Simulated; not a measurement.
Consider Ta3N5 (Cmcm).

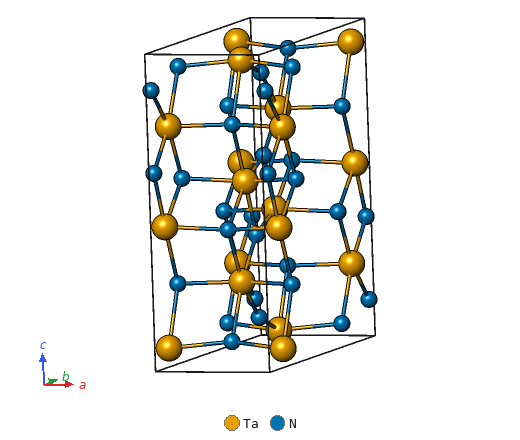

The structure (tantalum orange, nitrogen blue). Some periodic images of atoms are drawn too.

The structure is orthorhombic, space group Cmcm (No. 63). The conventional cell has a = 3.886 Å, b = 10.212 Å, c = 10.262 Å, α = 90.00°, β = 90.00°, γ = 90.00°. Nearest to Ta lie 6 N at 2.04 to 2.14 Å. Ta has 6 N at 1.96 to 2.24 Å nearest. N has 4 Ta at 2.06 to 2.22 Å nearest. Nearest to N lie 3 Ta at 1.96 to 2.04 Å. N has 4 Ta at 2.03 to 2.24 Å nearest. Farther neighbours and most contacts between anions are not listed.

```xyz
16
Lattice="1.9431 -5.1059 0.0000 1.9431 5.1059 0.0000 0.0000 0.0000 10.2624" Properties=species:S:1:pos:R:3 pbc="T T T"
Ta    1.9431   -3.0932    2.5656
Ta    1.9431    3.0932    7.6968
Ta    1.9431   -3.7319    5.7373
Ta    1.9431    3.7319    0.6061
Ta    1.9431    3.7319    4.5251
Ta    1.9431   -3.7319    9.6563
N     1.9431    2.6879    2.5656
N     1.9431   -2.6879    7.6968
N     1.9431   -4.6258    1.2263
N     1.9431    4.6258    6.3575
N     1.9431    4.6258    9.0361
N     1.9431   -4.6258    3.9049
N     1.9431   -1.9543    0.7572
N     1.9431    1.9543    5.8884
N     1.9431    1.9543    9.5052
N     1.9431   -1.9543    4.3740
```

The cell and positions come from the Crystallography Open Database and are kept as given unless a step says otherwise. Spin-orbit coupling is left out unless a run names it. PAW set soft_2, made with PBE.

Gaps computed with an electronic-structure code without a self-energy: PBE 1.21 eV, PBE+SOC 1.22 eV and DDH-PBE0 1.82 eV.

Q: What gap should G0W0 on PBE give (4×4×2 mesh, 849 empty bands, screening to 150 eV, default PAW files)?

About 1.71 eV: on its mesh the run moves the gap from 1.26 eV by +0.50 eV, and the mesh misses the edges by 0.05 eV. Among the scalar-relativistic levels given, DDH-PBE0 is nearest (+0.11 eV). Bands and cutoff are finite, so the gap is not at the basis limit. The miss can reach some tenths of an eV and take either sign; the mesh is an error of its own. The many-body steps are scalar-relativistic: spin-orbit coupling is not in them.

Measured cost of this study's runs, whether or not they are used above (Ta3N5, 16 atoms, cutoff 420 eV), all on 1 × NVIDIA H100 80GB HBM3 (shared by up to 3 runs) with 3 threads of AMD EPYC 7R13 (Zen 3), shared host:

| run | level | k-mesh | empty bands | screening cutoff | frequencies | wall time |
| --- | --- | --- | --- | --- | --- | --- |
| SCF and bands | PBE | 6×6×2 | – | – | – | 14 s |
| G0W0 | PBE | 4×4×2 | 849 | 150 eV | contour deformation | 75 s |
| SCF and bands | PBE, spin-orbit | 6×6×2 | – | – | – | 9.8 s |
| SCF and bands | dielectric-dependent PBE0 | 4×4×2 | – | – | – | 2 min |

[Paths, hosts, dates, memory and timing lines, banners, echoed tables and standing remarks are left out of the program output.]

[Logs are printed without paths, hosts, clocks, repeated set-up lines and the standing remarks that a program may print on its own settings, such as how far it seeks lower states.]

[Runs of the session that timed out or met a known fault of the program may be left out.]

[Cells called generated may have been cut or substituted from an entry of the Crystallography Open Database or the Materials Project.]

[Hosts, paths, dates, database ids (printed as entryN), source tags and the programs' standing remarks are cut or masked in the printed files.]
